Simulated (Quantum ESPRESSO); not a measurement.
## Li2CuO2 with and without spin polarisation

Does Li2CuO2 keep a moment from a parallel start?

Program: Quantum ESPRESSO 7.5. Level of theory: LDA with U = 7.5 eV on Cu d (ortho-atomic projectors); plane waves with GBRV 1.5 LDA potentials, no spin-orbit coupling. Results are calculated unless marked as measured.

## 1. The structure

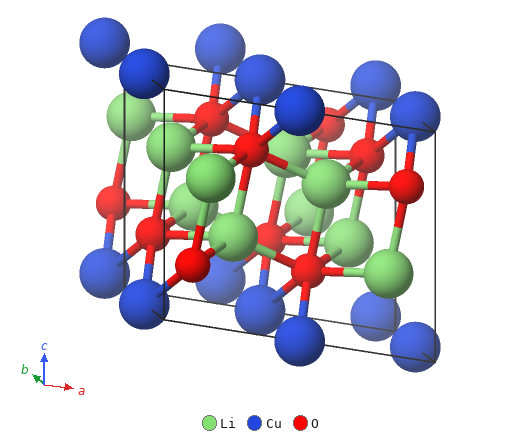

Start, viewed slightly off an axis; lithium green, copper blue, oxygen red. 1×2×1 cells are drawn. This picture shows the conventional cell, with its axes. Bonds to atoms that aren't drawn are left out. Some periodic images of atoms are drawn too.

The cell comes from Materials Project 2023-11-01, a database of computed structures, and need not be the stable phase.

## 2. Start 1: ferro +

The signs are those of the starting moments on the seeded atoms, the atoms that are given a moment.

The input, pw.in:

```
&CONTROL
  calculation = 'scf'
  prefix = 'pwscf'
  outdir = './tmp'
  pseudo_dir = './pseudo'
  disk_io = 'nowf'
/
&SYSTEM
  ibrav = 0
  celldm(1) = 8
  nat = 5
  ntyp = 3
  ecutwfc = 40
  ecutrho = 280
  nbnd = 28
  occupations = 'smearing'
  smearing = 'fd'
  degauss = 0.00734986
  nspin = 2
  starting_magnetization(1) = 0
  starting_magnetization(2) = 0.0526
  starting_magnetization(3) = 0
/
&ELECTRONS
  conv_thr = 1d-08
  electron_maxstep = 150
  mixing_beta = 0.3
/
ATOMIC_SPECIES
Li      6.9400 li_lda_v1.4.uspp.F.UPF
Cu     63.5460 cu_lda_v1.2.uspp.F.UPF
O      15.9990 o_lda_v1.2.uspp.F.UPF
CELL_PARAMETERS alat
   0.7680614671717   -0.3388361616972    0.0000000000000
   0.7680614671717    0.3388361616972    0.0000000000000
  -0.2859559555518    0.0000000000000    1.2175632977477
ATOMIC_POSITIONS crystal
Li      0.1720080000    0.1720080000    0.6466160000
Li      0.8279920000    0.8279920000    0.3533840000
Cu      0.5000000000    0.5000000000    0.0000000000
O       0.1054550000    0.1054550000    0.2568300000
O       0.8945450000    0.8945450000    0.7431700000
K_POINTS automatic
8 8 4 0 0 0
HUBBARD {ortho-atomic}
U Cu-3d 7.5000
```

Started as:

```console
> OMP_NUM_THREADS=1 mpirun -n 4 pw.x -nk 4 -in pw.in > pw.out
```

Output:

```text
Program PWSCF v.7.5 starts

     Message from routine setup:
     using ibrav=0 with symmetry is DISCOURAGED, use correct ibrav instead

     K-points division:     npool     =       4
     Subspace diagonalization in iterative solution of the eigenvalue problem:

     G-vector sticks info
     --------------------
     sticks:   dense  smooth     PW     G-vecs:    dense   smooth      PW
     Sum         739     419    141                25659    11103    2219

     Using Slab Decomposition

     bravais-lattice index     =            0
     lattice parameter (alat)  =       8.0000  a.u.
     unit-cell volume          =     324.4720 (a.u.)^3
     number of atoms/cell      =            5
     number of atomic types    =            3
     number of electrons       =        37.00
     number of Kohn-Sham states=           28
     kinetic-energy cutoff     =      40.0000  Ry
     charge density cutoff     =     280.0000  Ry
     scf convergence threshold =      1.0E-08
     mixing beta               =       0.3000
     number of iterations used =            8  plain     mixing
     Exchange-correlation= SLA  PZ   NOGX NOGC
                           (   1   1   0   0   0   0   0)
     Hubbard projectors: ortho-atomic
     Hubbard parameters of DFT+U (Dudarev formulation) in eV:
     U(Cu-3d) =  7.5000

     Internal variables: lda_plus_u =T, lda_plus_u_kind = 0

     Internal variables: orbital_resolved =F, hub_pot_fix =F, apply_U = F

     celldm(1)=   8.000000  celldm(2)=   0.000000  celldm(3)=   0.000000
     celldm(4)=   0.000000  celldm(5)=   0.000000  celldm(6)=   0.000000

     crystal axes: (cart. coord. in units of alat)
               a(1) = (   0.768061  -0.338836   0.000000 )
               a(2) = (   0.768061   0.338836   0.000000 )
               a(3) = (  -0.285956   0.000000   1.217563 )

     reciprocal axes: (cart. coord. in units 2 pi/alat)
               b(1) = (  0.650990 -1.475639  0.152891 )
               b(2) = (  0.650990  1.475639  0.152891 )
               b(3) = ( -0.000000  0.000000  0.821313 )

     PseudoPot. # 1 for Li read from file:
     li_lda_v1.4.uspp.F.UPF
     Pseudo is Ultrasoft, Zval =  3.0
     Generated by new atomic code, or converted to UPF format
     Using radial grid of  751 points,  5 beta functions with:
                l(1) =   0
                l(2) =   0
                l(3) =   0
                l(4) =   1
                l(5) =   1
     Q(r) pseudized with 10 coefficients,  rinner =    1.150   1.150   1.150

     PseudoPot. # 2 for Cu read from file:
     cu_lda_v1.2.uspp.F.UPF
     Pseudo is Ultrasoft + core correction, Zval = 19.0
     Generated by new atomic code, or converted to UPF format
     Using radial grid of  867 points,  6 beta functions with:
                l(1) =   0
                l(2) =   0
                l(3) =   1
                l(4) =   1
                l(5) =   2
                l(6) =   2
     Q(r) pseudized with  8 coefficients,  rinner =    1.150   1.150   1.150
                                                       1.150   1.150

     PseudoPot. # 3 for O  read from file:
     o_lda_v1.2.uspp.F.UPF
     Pseudo is Ultrasoft + core correction, Zval =  6.0
     Generated by new atomic code, or converted to UPF format
     Using radial grid of  737 points,  5 beta functions with:
                l(1) =   0
                l(2) =   0
                l(3) =   1
                l(4) =   1
                l(5) =   2
     Q(r) pseudized with  8 coefficients,  rinner =    0.900   0.900   0.900
                                                       0.900   0.900

     atomic species   valence    mass     pseudopotential
     Li                3.00     6.94000     Li( 1.00)
     Cu               19.00    63.54600     Cu( 1.00)
     O                 6.00    15.99900     O ( 1.00)

     Starting magnetic structure
     atomic species   magnetization
     Li              0.000
     Cu              0.053
     O               0.000

      4 Sym. Ops., with inversion, found

   Cartesian axes

     site n.     atom                  positions (alat units)
         1        Li     tau(   1) = (   0.0793217   0.0000000   0.7872959  )
         2        Li     tau(   2) = (   1.1708452  -0.0000000   0.4302674  )
         3        Cu     tau(   3) = (   0.7680615   0.0000000   0.0000000  )
         4        O      tau(   4) = (   0.0885498  -0.0000000   0.3127068  )
         5        O      tau(   5) = (   1.1616172  -0.0000000   0.9048565  )

     number of k points=    78  Fermi-Dirac smearing, width (Ry)=  0.0073
                       cart. coord. in units 2pi/alat
        k(    1) = (   0.0000000   0.0000000   0.0000000), wk =   0.0039062
        k(    2) = (   0.0000000   0.0000000   0.2053281), wk =   0.0078125
        k(    3) = (   0.0000000   0.0000000  -0.4106563), wk =   0.0039062
        k(    4) = (   0.0813737   0.1844549   0.0191114), wk =   0.0156250
        k(    5) = (   0.0813737   0.1844549   0.2244395), wk =   0.0156250
        [... 73 further k-points ...]

     Dense  grid:    25659 G-vectors     FFT dimensions: (  36,  36,  54)

     Smooth grid:    11103 G-vectors     FFT dimensions: (  27,  27,  45)

     Check: negative core charge=   -0.000003
     Generating pointlists ...
     new r_m :   0.1934 (alat units)  1.5471 (a.u.) for type    1
     new r_m :   0.1937 (alat units)  1.5494 (a.u.) for type    2
     new r_m :   0.1934 (alat units)  1.5471 (a.u.) for type    3

     Initial potential from superposition of free atoms

     starting charge      35.0985, renormalised to      37.0000

     STARTING HUBBARD OCCUPATIONS:

     =================== HUBBARD OCCUPATIONS ===================
     ------------------------ ATOM    3 ------------------------
     Tr[ns(  3)] (up, down, total) =   5.00000  3.00000  8.00000
     Atomic magnetic moment for atom   3 =   2.00000
     [... lines left out ...]
     Number of occupied Hubbard levels =    8.0000

     Atomic wfc used for Hubbard projectors are orthogonalized

     Starting wfcs are   31 randomized atomic wfcs

     Self-consistent Calculation

     iteration #  1     ecut=    40.00 Ry     beta= 0.30
     Davidson diagonalization with overlap
     ethr =  1.00E-02,  avg # of iterations =  4.2

     =================== HUBBARD OCCUPATIONS ===================
     ------------------------ ATOM    3 ------------------------
     Tr[ns(  3)] (up, down, total) =   4.43569  1.12077  5.55646
     Atomic magnetic moment for atom   3 =   3.31492
     [... lines left out ...]
     Number of occupied Hubbard levels =    5.5565

     total energy              =    -489.68922402 Ry
     estimated scf accuracy    <      18.28948453 Ry

     total magnetization       =     3.28 Bohr mag/cell
     absolute magnetization    =     3.48 Bohr mag/cell

     iteration #  2     ecut=    40.00 Ry     beta= 0.30
     Davidson diagonalization with overlap
     ethr =  1.00E-02,  avg # of iterations =  3.0

     total energy              =    -496.12568402 Ry
     estimated scf accuracy    <      10.29876566 Ry

     total magnetization       =     0.11 Bohr mag/cell
     absolute magnetization    =     0.13 Bohr mag/cell

     iteration #  3     ecut=    40.00 Ry     beta= 0.30
     Davidson diagonalization with overlap
     ethr =  1.00E-02,  avg # of iterations =  2.0

     total energy              =    -496.53360708 Ry
     estimated scf accuracy    <       2.29518824 Ry

     total magnetization       =     0.63 Bohr mag/cell
     absolute magnetization    =     0.69 Bohr mag/cell

     [... further iterations left out ...]

     iteration # 13     ecut=    40.00 Ry     beta= 0.30
     Davidson diagonalization with overlap
     ethr =  1.03E-08,  avg # of iterations =  1.6

     total energy              =    -496.80963349 Ry
     estimated scf accuracy    <       0.00000039 Ry

     total magnetization       =     1.00 Bohr mag/cell
     absolute magnetization    =     1.09 Bohr mag/cell

     iteration # 14     ecut=    40.00 Ry     beta= 0.30
     Davidson diagonalization with overlap
     ethr =  1.05E-09,  avg # of iterations =  2.0

     total energy              =    -496.80963375 Ry
     estimated scf accuracy    <       0.00000003 Ry

     total magnetization       =     1.00 Bohr mag/cell
     absolute magnetization    =     1.09 Bohr mag/cell

     iteration # 15     ecut=    40.00 Ry     beta= 0.30
     Davidson diagonalization with overlap
     ethr =  9.27E-11,  avg # of iterations =  2.0

     total energy              =    -496.80963375 Ry
     estimated scf accuracy    <       0.00000001 Ry

     total magnetization       =     1.00 Bohr mag/cell
     absolute magnetization    =     1.09 Bohr mag/cell

     iteration # 16     ecut=    40.00 Ry     beta= 0.30
     Davidson diagonalization with overlap
     ethr =  3.98E-11,  avg # of iterations =  1.6

     Magnetic moment per site  (integrated on atomic sphere of radius R)
     atom   1 (R=0.193)  charge=  2.1743  magn=  0.0032
     atom   2 (R=0.193)  charge=  2.1743  magn=  0.0032
     atom   3 (R=0.194)  charge= 16.5283  magn=  0.6565
     atom   4 (R=0.193)  charge=  5.3991  magn=  0.1590
     atom   5 (R=0.193)  charge=  5.3991  magn=  0.1590

     End of self-consistent calculation

     =================== HUBBARD OCCUPATIONS ===================
     ------------------------ ATOM    3 ------------------------
     Tr[ns(  3)] (up, down, total) =   4.93004  4.29197  9.22201
     Atomic magnetic moment for atom   3 =   0.63807
     [... lines left out ...]
     Number of occupied Hubbard levels =    9.2220

     Number of k-points >= 100: set verbosity='high' to print the bands.

     the Fermi energy is     6.6829 ev

!    total energy              =    -496.80963375 Ry
     estimated scf accuracy    <          1.2E-09 Ry
     smearing contrib. (-TS)   =      -0.00001325 Ry
     internal energy E=F+TS    =    -496.80962050 Ry

     The total energy is F=E-TS. E is the sum of the following terms:
     one-electron contribution =    -428.78390186 Ry
     hartree contribution      =     227.05906475 Ry
     xc contribution           =     -59.17985705 Ry
     ewald contribution        =    -236.00914791 Ry
     Hubbard energy            =       0.10422158 Ry

     total magnetization       =     1.00 Bohr mag/cell
     absolute magnetization    =     1.09 Bohr mag/cell

     convergence has been achieved in  16 iterations

=------------------------------------------------------------------------------=
   JOB DONE.
=------------------------------------------------------------------------------=
```

The job ended after 27 s (4 MPI ranks of Intel Xeon 6975P-C (Granite Rapids), shared host; peak memory 0.48 GiB; 1.8 min of CPU time).

Spin moment in the atom's sphere by atom:

```
atom  spin moment in the atom's sphere (μB)
 Li1                                  0.003
 Li2                                  0.003
 Cu3                                  0.656
  O4                                  0.159
  O5                                  0.159
```

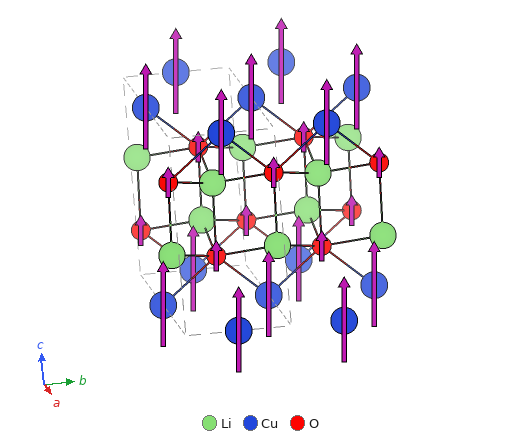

Spin moment in the atom's sphere as arrows, the longest 0.656 μB. Up and down stand for the sign. Arrows give size and sign along the axis of quantisation, drawn up and down the page. Each arrow also spans its atom, so small moments look longer than they are. Bonds to atoms that aren't drawn are left out. 1×2×1 conventional cells are drawn. Some periodic images of atoms are drawn too.

Numbers from this step:

| Item | Value |
| --- | --- |
| smearing term TS | 1.80e-4 eV |
| magnetization | 1 μB |
| absolute magnetization | 1.089 μB |
| final state | ferromagnetic |

(Continued in part 2 of 2.)

[Logs and program files are shortened in this print: banners, set-up blocks, solver, clock and traceback lines can be left out without a mark of their own.]

[Logs are printed without paths, hosts, clocks, repeated set-up lines and the standing remarks that a program may print on its own settings, such as how far it seeks lower states.]

[Hosts, paths, dates, database ids (printed as entryN), source tags and the programs' standing remarks are cut or masked in the printed files.]

[Where a cell is said to come from a database of computed structures, the database is the Materials Project.]
